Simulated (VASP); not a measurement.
# How number of MPI ranks and k-mesh change a VASP run on WS2 (Tungstenite)

Aim: find what the number of MPI ranks and k-mesh change for WS2 (Tungstenite), and what they cost. The series runs use PBE. The number of MPI ranks tried: 1 ranks; 2 ranks; 4 ranks; 8 ranks. The k-mesh tried: 2 2 1; 3 3 1; 4 4 1; 6 6 2; 7 7 2; 10 10 3; 12 12 3; 15 15 4. The start is a cell from a database of measured crystal structures.

Program: VASP 6.6.1. Level of theory: PBE; plane waves and PAW (W, S). Results are calculated unless marked as measured.

## (1) The structure

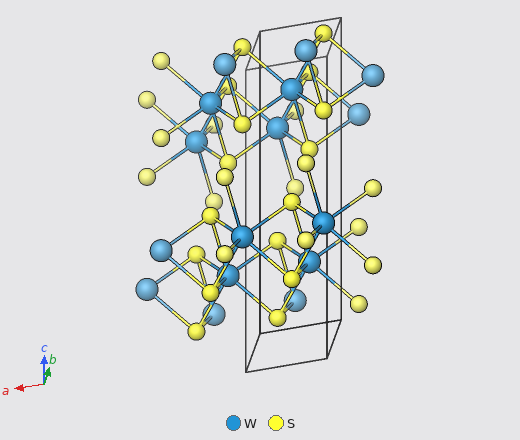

The starting structure, seen from a free direction (tungsten blue, sulfur yellow). 2×2×1 cells are drawn. Some periodic images of atoms are drawn too.

## (2) Number of MPI ranks: 1 ranks

The same run on more MPI ranks shows how well it scales. PBE, the usual starting point, adds the gradient of the density.

INCAR reads:

```
SYSTEM = WS2
PREC = Accurate
ENCUT = 400
EDIFF = 1E-06
NELM = 100
ISMEAR = -1
SIGMA = 0.05
LREAL = .FALSE.
ALGO = Normal
GGA = PE
NBANDS = 24
LASPH = .TRUE.
LORBIT = 11
LWAVE = .FALSE.
LCHARG = .FALSE.
ISIF = 2
```

POSCAR reads:

```
WS2
1.0
    3.1532000000      0.0000000000      0.0000000000
   -1.5766000000      2.7307513032      0.0000000000
    0.0000000000      0.0000000000     12.3230000000
W S
2 4
Direct
    0.3333333333      0.6666666667      0.2500000000
    0.6666666667      0.3333333333      0.7500000000
    0.3333333333      0.6666666667      0.6225000000
    0.6666666667      0.3333333333      0.1225000000
    0.3333333333      0.6666666667      0.8775000000
    0.6666666667      0.3333333333      0.3775000000
```

KPOINTS reads:

```
Automatic mesh
0
Gamma
8 8 2
0 0 0
```

The projector-augmented-wave data sets are W and S (PBE family, release 64).

The run is started by

```sh
mpirun -np 1 vasp_std
```

Output:

```text
[banner, memory and clock lines left out]
running    1 mpi-ranks, on    1 nodes
 distrk:  each k-point on    1 cores,    1 groups
 distr:  one band on    1 cores,    1 groups

 POSCAR found type information on POSCAR W S
 POSCAR found :  2 types and       6 ions
 LDA part: xc-table for (Slater+PW92), standard interpolation
 POSCAR, INCAR and KPOINTS ok, starting setup
 FFT: planning ... GRIDC
 FFT: planning ... GRID_SOFT
 FFT: planning ... GRID
 WAVECAR not read
 entering main loop
       N       E                     dE             d eps       ncg     rms          rms(c)
DAV:   1     0.159597458266E+03    0.15960E+03   -0.14038E+04   960   0.108E+03
DAV:   2    -0.376874915046E+02   -0.19728E+03   -0.18852E+03  1344   0.253E+02
DAV:   3    -0.498870568790E+02   -0.12200E+02   -0.12113E+02  1288   0.626E+01
DAV:   4    -0.501368793578E+02   -0.24982E+00   -0.24890E+00  1288   0.981E+00
DAV:   5    -0.501438178284E+02   -0.69385E-02   -0.69325E-02  1296   0.147E+00    0.403E+01
DAV:   6    -0.477444228591E+02    0.23994E+01   -0.11009E+01  1392   0.164E+01    0.183E+01
DAV:   7    -0.474581749187E+02    0.28625E+00   -0.34596E+00  1272   0.106E+01    0.903E+00
DAV:   8    -0.473322804690E+02    0.12589E+00   -0.45589E-01  1368   0.426E+00    0.141E+00
DAV:   9    -0.473278883585E+02    0.43921E-02   -0.66917E-02  1296   0.142E+00    0.569E-01
DAV:  10    -0.473262555777E+02    0.16328E-02   -0.15666E-02  1376   0.710E-01    0.342E-01
DAV:  11    -0.473262374368E+02    0.18141E-04   -0.18055E-03  1320   0.257E-01    0.106E-01
DAV:  12    -0.473262518394E+02   -0.14403E-04   -0.40924E-04  1320   0.125E-01    0.556E-02
DAV:  13    -0.473262596889E+02   -0.78495E-05   -0.29304E-05  1280   0.315E-02    0.173E-02
DAV:  14    -0.473262592533E+02    0.43559E-06   -0.17778E-06  1008   0.758E-03
   1 F= -.47326259E+02 E0= -.47326259E+02  d E =-.714701E-06
```

The job ended after 24 s (1 MPI rank of Intel Xeon Platinum 8375C at 2.90GHz (Ice Lake), shared host; peak memory 0.2 GiB).

Lines that name or quote the potential files are left out of all logs, and their timing lines are given in words.

Parts of OUTCAR (step 2):

```text
ion  position               nearest neighbor table
   1  0.333  0.667  0.250-   4 2.40   6 2.40   4 2.40   6 2.40   4 2.40   6 2.40
   2  0.667  0.333  0.750-   3 2.40   5 2.40   3 2.40   5 2.40   3 2.40   5 2.40
   3  0.333  0.667  0.623-   2 2.40   2 2.40   2 2.40
   4  0.667  0.333  0.123-   1 2.40   1 2.40   1 2.40
   5  0.333  0.667  0.877-   2 2.40   2 2.40   2 2.40
   6  0.667  0.333  0.377-   1 2.40   1 2.40   1 2.40

  LATTYP: Found a hexagonal cell.
 ALAT       =     3.1532000000
 C/A-ratio  =     3.9080933655

 Subroutine GETGRP returns: Found 24 space group operations
 (whereof 12 operations were pure point group operations)

The static configuration has the point symmetry D_3d.
 The point group associated with its full space group is D_6h.

 Found     20 irreducible k-points:

   k-points           NKPTS =     20   k-points in BZ     NKDIM =     20   number of bands    NBANDS=     24

   dimension x,y,z NGX =    24 NGY =   24 NGZ =   80
   dimension x,y,z NGXF=    48 NGYF=   48 NGZF=  160

   ENCUT  =  400.0 eV  29.40 Ry    5.42 a.u.   5.14  5.14 20.10*2*pi/ulx,y,z

   NELECT =      36.0000    total number of electrons

 k-points in reciprocal lattice and weights: Automatic mesh
   0.00000000  0.00000000  0.00000000       0.008
   0.12500000 -0.00000000  0.00000000       0.047
   0.25000000 -0.00000000  0.00000000       0.047
   0.37500000 -0.00000000  0.00000000       0.047
   0.50000000 -0.00000000  0.00000000       0.023
   0.12500000  0.12500000  0.00000000       0.047
   0.25000000  0.12500000  0.00000000       0.094
   0.37500000  0.12500000  0.00000000       0.094
   0.25000000  0.25000000  0.00000000       0.047
[...]
0.25000000  0.25000000  0.50000000       0.047
   0.37500000  0.25000000  0.50000000       0.047

 average (electrostatic) potential at core
       1 -39.8907       2 -39.8907       3 -85.6957       4 -85.6957       5 -85.6957
       6 -85.6957

 E-fermi :   6.8988

 k-point     1 :       0.0000    0.0000    0.0000
  band No.  band energies     occupation
    ...
     14       4.2349      2.00000
     15       4.2349      2.00000
     16       4.9084      2.00000
     17       5.1781      2.00000
     18       6.3873      1.99993
     19       8.7278      0.00000
     20       8.7282      0.00000
     21       8.7407      0.00000
     22       8.7415      0.00000
     23       8.7759      0.00000
    ...

 k-point     2 :       0.1250   -0.0000    0.0000
  band No.  band energies     occupation
    ...
     14       3.8534      2.00000
     15       4.1931      2.00000
     16       5.0669      2.00000
     17       5.1879      2.00000
     18       5.8972      2.00000
     19       8.2778      0.00000
     20       8.5406      0.00000
     21       8.5702      0.00000
     22       8.6741      0.00000
     23       8.7370      0.00000
    ...

 k-point     3 :       0.2500   -0.0000    0.0000
  band No.  band energies     occupation
    ...
     14       3.7866      2.00000
     15       3.8543      2.00000
     16       4.5272      2.00000
     17       4.7782      2.00000
     18       4.9178      2.00000
     19       7.7610      0.00000
     20       8.2551      0.00000
     21       8.4796      0.00000
     22       8.7001      0.00000
     23       8.8334      0.00000
    ...

  Total        2.4294313      2.4294313      2.4935912      0.0000000      0.0000000      0.0000000
  in kB       36.6830211     36.6830211     37.6517989      0.0000000      0.0000000      0.0000000
  external PRESSURE =      37.0059471 kB  Pullay stress =       0.0000000 kB

  energy-cutoff  :      400.00
  volume of cell :      106.11
      direct lattice vectors                 reciprocal lattice vectors
     3.153200000  0.000000000  0.000000000     0.317138145  0.183099794  0.000000000
    -1.576600000  2.730751303  0.000000000     0.000000000  0.366199587  0.000000000
     0.000000000  0.000000000 12.323000000     0.000000000  0.000000000  0.081149071

 POSITION                                       TOTAL-FORCE (eV/Angst)
 -----------------------------------------------------------------------------------
     -0.00000      1.82050      3.08075         0.000000     -0.000000     -0.000000
      1.57660      0.91025      9.24225         0.000000     -0.000000     -0.000000
     -0.00000      1.82050      7.67107         0.000000     -0.000000     -0.057972
      1.57660      0.91025      1.50957        -0.000000      0.000000     -0.057972
     -0.00000      1.82050     10.81343         0.000000     -0.000000      0.057972
      1.57660      0.91025      4.65193         0.000000     -0.000000      0.057972
 -----------------------------------------------------------------------------------
    total drift:                               -0.000000      0.000000     -0.000000

  FREE ENERGIE OF THE ION-ELECTRON SYSTEM (eV)
  ---------------------------------------------------
  free  energy   TOTEN  =       -47.3262592533 eV

  energy  without entropy=      -47.3262585386  energy(sigma->0) =      -47.32625890

 total charge
# of ion       s       p       d       tot
------------------------------------------
    1        0.570   0.722   4.273   5.565
    2        0.570   0.722   4.273   5.565
    3        1.361   2.363   0.000   3.724
    4        1.361   2.363   0.000   3.724
    5        1.361   2.363   0.000   3.724
    6        1.361   2.363   0.000   3.724
--------------------------------------------------
tot          6.584  10.897   8.545  26.026

[... 3 further parts left out ...]
```

This run has no spin polarisation, although W can carry a moment. The gap is read on the k-mesh alone, so it is an upper bound where the band edges lie off the mesh. Spin-orbit coupling is off here; with elements this heavy it splits and shifts levels by tenths of an eV or more. The data set W keeps the semicore shell frozen, which is cheaper and a little less accurate.

Numbers from this step:

```
SCF cycles                     : 14
electrons                      : 36
bands                          : 24
irreducible k-points           : 20
symmetry operations            : 24
free energy (TOTEN)            : -47.33 eV
Fermi energy                   : 6.899 eV
pressure                       : 3.701 GPa
metallic                       : no
valence top at k               : 0, 0, 0
conduction bottom at k         : 0.25, 0.125, 0
least direct gap at k          : 0.375, 0.25, 0
gap on the k-mesh              : 1.152 eV
least direct gap on the k-mesh : 2.261 eV
```

The series starts at -7.8877 eV an atom and 3.70 GPa, after 14 cycles in 24 s.

## (3) Number of MPI ranks: 2 ranks

INCAR, as its differences from that of step 2:

```diff
@@ -15,2 +15,3 @@
 LCHARG = .FALSE.
+KPAR = 2
 ISIF = 2
```

POSCAR is that of step 2.

KPOINTS is that of step 2.

The run is started by

```sh
mpirun -np 2 vasp_std
```

Output:

```text
[banner, memory and clock lines left out]
running    2 mpi-ranks, on    1 nodes
[...]
LDA part: xc-table for (Slater+PW92), standard interpolation
 POSCAR, INCAR and KPOINTS ok, starting setup
[...]
entering main loop
       N       E                     dE             d eps       ncg     rms          rms(c)
[... 12 cycles as in an earlier step ...]
DAV:  13    -0.473262596888E+02   -0.78495E-05   -0.29304E-05  1280   0.315E-02    0.173E-02
DAV:  14    -0.473262592533E+02    0.43550E-06   -0.17778E-06  1008   0.758E-03
   1 F= -.47326259E+02 E0= -.47326259E+02  d E =-.714701E-06
```

Wall time 13 s (2 MPI ranks); peak memory 0.4 GiB.

From OUTCAR (step 3):

```text
  Total        2.4294313      2.4294313      2.4935912      0.0000000      0.0000000      0.0000000
  in kB       36.6830208     36.6830208     37.6517987      0.0000000      0.0000000      0.0000000
  external PRESSURE =      37.0059468 kB  Pullay stress =       0.0000000 kB

 POSITION                                       TOTAL-FORCE (eV/Angst)
 -----------------------------------------------------------------------------------
     -0.00000      1.82050      3.08075         0.000000      0.000000      0.000000
      1.57660      0.91025      9.24225         0.000000      0.000000      0.000000
     -0.00000      1.82050      7.67107         0.000000      0.000000     -0.057972
      1.57660      0.91025      1.50957        -0.000000     -0.000000     -0.057972
     -0.00000      1.82050     10.81343        -0.000000      0.000000      0.057972
      1.57660      0.91025      4.65193         0.000000     -0.000000      0.057972
 -----------------------------------------------------------------------------------
    total drift:                               -0.000000      0.000000     -0.000000

[... 4 parts as in an earlier step ...]

[... 1 further part left out ...]
[key lines of the parts left out:]
E-fermi :   6.8988
```

Against the first of the series the energy stays within 0.01 meV an atom and the pressure within 0.01 GPa, after 14 cycles in 13 s.

## (4) Number of MPI ranks: 4 ranks

INCAR, as its differences from that of step 3:

```diff
@@ -15,3 +15,3 @@
 LCHARG = .FALSE.
-KPAR = 2
+KPAR = 4
 ISIF = 2
```

POSCAR is that of step 3.

KPOINTS is that of step 3.

The run is started by

```sh
mpirun -np 4 vasp_std
```

Output:

```text
[banner, memory and clock lines left out]
running    4 mpi-ranks, on    1 nodes
[...]
LDA part: xc-table for (Slater+PW92), standard interpolation
 POSCAR, INCAR and KPOINTS ok, starting setup
[...]
entering main loop
       N       E                     dE             d eps       ncg     rms          rms(c)
[... 9 cycles as in an earlier step ...]
DAV:  10    -0.473262555778E+02    0.16328E-02   -0.15666E-02  1376   0.710E-01    0.342E-01
[... 3 cycles as in an earlier step ...]
DAV:  14    -0.473262592534E+02    0.43556E-06   -0.17778E-06  1008   0.758E-03
   1 F= -.47326259E+02 E0= -.47326259E+02  d E =-.714701E-06
```

The job ended after 9.4 s (4 MPI ranks; peak memory 0.81 GiB; 34 s of CPU time).

From OUTCAR (step 4):

```text
  Total        2.4294313      2.4294313      2.4935912     -0.0000000      0.0000000      0.0000000
  in kB       36.6830212     36.6830212     37.6517989     -0.0000000      0.0000000      0.0000000
  external PRESSURE =      37.0059471 kB  Pullay stress =       0.0000000 kB

 POSITION                                       TOTAL-FORCE (eV/Angst)
 -----------------------------------------------------------------------------------
     -0.00000      1.82050      3.08075        -0.000000      0.000000      0.000000
      1.57660      0.91025      9.24225         0.000000     -0.000000      0.000000
     -0.00000      1.82050      7.67107        -0.000000      0.000000     -0.057972
      1.57660      0.91025      1.50957         0.000000     -0.000000     -0.057972
     -0.00000      1.82050     10.81343        -0.000000      0.000000      0.057972
      1.57660      0.91025      4.65193         0.000000     -0.000000      0.057972
 -----------------------------------------------------------------------------------
    total drift:                               -0.000000      0.000000     -0.000000

  FREE ENERGIE OF THE ION-ELECTRON SYSTEM (eV)
  ---------------------------------------------------
  free  energy   TOTEN  =       -47.3262592534 eV

  energy  without entropy=      -47.3262585387  energy(sigma->0) =      -47.32625890

[... 2 parts as in an earlier step ...]

[... 1 further part left out ...]
[key lines of the parts left out:]
E-fermi :   6.8988
```

Against the first of the series the energy stays within 0.01 meV an atom and the pressure within 0.01 GPa, after 14 cycles in 9.4 s.

## (5) Number of MPI ranks: 8 ranks

INCAR, as its differences from that of step 4:

```diff
@@ -15,3 +15,3 @@
 LCHARG = .FALSE.
-KPAR = 4
+KPAR = 8
 ISIF = 2
```

POSCAR is that of step 4.

KPOINTS is that of step 4.

The run is started by

```sh
mpirun -np 8 vasp_std
```

Output:

```text
[banner, memory and clock lines left out]
running    8 mpi-ranks, on    1 nodes
[...]
|                                                                             |
|           W    W    AA    RRRRR   N    N  II  N    N   GGGG   !!!           |
|           W    W   A  A   R    R  NN   N  II  NN   N  G    G  !!!           |
|           W    W  A    A  R    R  N N  N  II  N N  N  G       !!!           |
|           W WW W  AAAAAA  RRRRR   N  N N  II  N  N N  G  GGG   !            |
|           WW  WW  A    A  R   R   N   NN  II  N   NN  G    G                |
|           W    W  A    A  R    R  N    N  II  N    N   GGGG   !!!           |
|                                                                             |
|     For optimal performance we recommend to set                             |
|       NCORE = 2 up to number-of-cores-per-socket                            |
|     NCORE specifies how many cores store one orbital (NPAR=cpu/NCORE).      |
|     This setting can greatly improve the performance of VASP for DFT.       |
|     The default, NCORE=1 might be grossly inefficient on modern             |
|     multi-core architectures or massively parallel machines. Do your        |
|     Unfortunately you need to use the default for GW and RPA                |
|     calculations (for HF NCORE is supported but not extensively tested      |
|     yet).                                                                   |
|                                                                             |

 LDA part: xc-table for (Slater+PW92), standard interpolation
 POSCAR, INCAR and KPOINTS ok, starting setup
[...]
entering main loop
       N       E                     dE             d eps       ncg     rms          rms(c)
[... 5 cycles as in an earlier step ...]
DAV:   6    -0.477444228592E+02    0.23994E+01   -0.11009E+01  1392   0.164E+01    0.183E+01
[... 5 cycles as in an earlier step ...]
DAV:  12    -0.473262518395E+02   -0.14403E-04   -0.40924E-04  1320   0.125E-01    0.556E-02
DAV:  13    -0.473262596891E+02   -0.78496E-05   -0.29304E-05  1280   0.315E-02    0.173E-02
DAV:  14    -0.473262592533E+02    0.43581E-06   -0.17778E-06  1008   0.758E-03
   1 F= -.47326259E+02 E0= -.47326259E+02  d E =-.714701E-06
```

It took 9.4 s on 8 MPI ranks; peak memory 1.8 GiB; 54 s of CPU time.

Parts of OUTCAR (step 5):

```text
  Total        2.4294313      2.4294313      2.4935912      0.0000000      0.0000000      0.0000000
  in kB       36.6830209     36.6830209     37.6517988      0.0000000      0.0000000      0.0000000
  external PRESSURE =      37.0059468 kB  Pullay stress =       0.0000000 kB

 POSITION                                       TOTAL-FORCE (eV/Angst)
 -----------------------------------------------------------------------------------
     -0.00000      1.82050      3.08075         0.000000     -0.000000      0.000000
      1.57660      0.91025      9.24225         0.000000      0.000000      0.000000
     -0.00000      1.82050      7.67107        -0.000000     -0.000000     -0.057972
      1.57660      0.91025      1.50957        -0.000000      0.000000     -0.057972
     -0.00000      1.82050     10.81343        -0.000000      0.000000      0.057972
      1.57660      0.91025      4.65193        -0.000000     -0.000000      0.057972
 -----------------------------------------------------------------------------------
    total drift:                               -0.000000      0.000000     -0.000000

[... 4 parts as in an earlier step ...]

[... 1 further part left out ...]
[key lines of the parts left out:]
E-fermi :   6.8988
```

Against the first of the series the energy stays within 0.01 meV an atom and the pressure within 0.01 GPa, after 14 cycles in 9.4 s.

## (6) The number of MPI ranks series as a table

This step: convergence of PBE results with the layout; plane waves and PAW (VASP 6.6.1).

No new run; the numbers come from the runs before.

Differences are taken from the run with 1 ranks. Results of the series, by row:

| setting | status | energy less the reference (meV/atom) | pressure (GPa) | largest force difference (meV/Å) | gap (eV) | SCF cycles | wall time (s) |
| --- | --- | --- | --- | --- | --- | --- | --- |
| 1 ranks | converged | 0 | 3.701 | 0 | 1.152 | 14 | 24 |
| 2 ranks | converged | 0 | 3.701 | 0 | 1.152 | 14 | 13.2 |
| 4 ranks | converged | 0 | 3.701 | 0 | 1.152 | 14 | 9.4 |
| 8 ranks | converged | 0 | 3.701 | 0 | 1.152 | 14 | 9.4 |

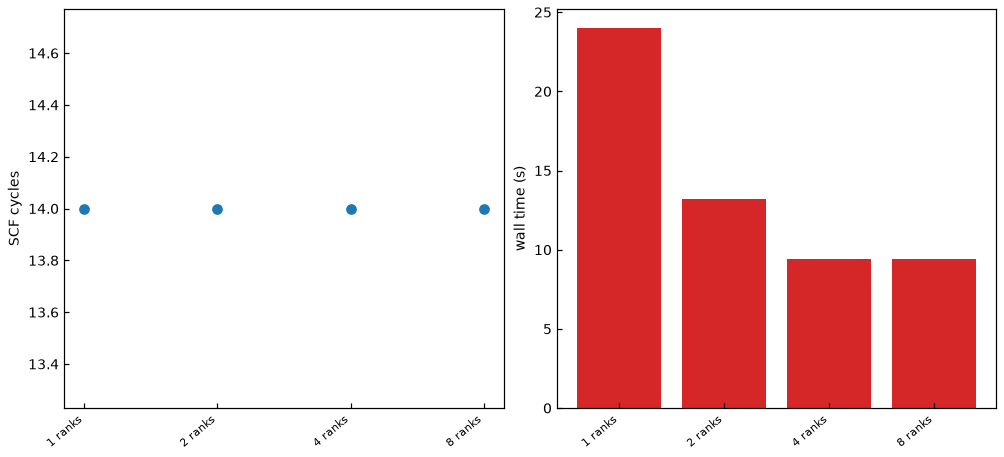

The SCF cycles and the wall time by setting.

[end of part 1 of 3]

[Lines on the potential files, build, host, timing and source positions are cut from VASP's logs without a mark.]

[Logs are printed without paths, hosts, clocks, repeated set-up lines and the standing remarks that a program may print on its own settings, such as how far it seeks lower states.]

[Hosts, paths, dates, database ids (printed as entryN), source tags and the programs' standing remarks are cut or masked in the printed files.]

[A measured line is paired with the nearest computed mode of its activity, which favours agreement.]

[In band tables of VASP the shares of atoms and orbitals are scaled to a sum of 1 inside the atoms' spheres.]
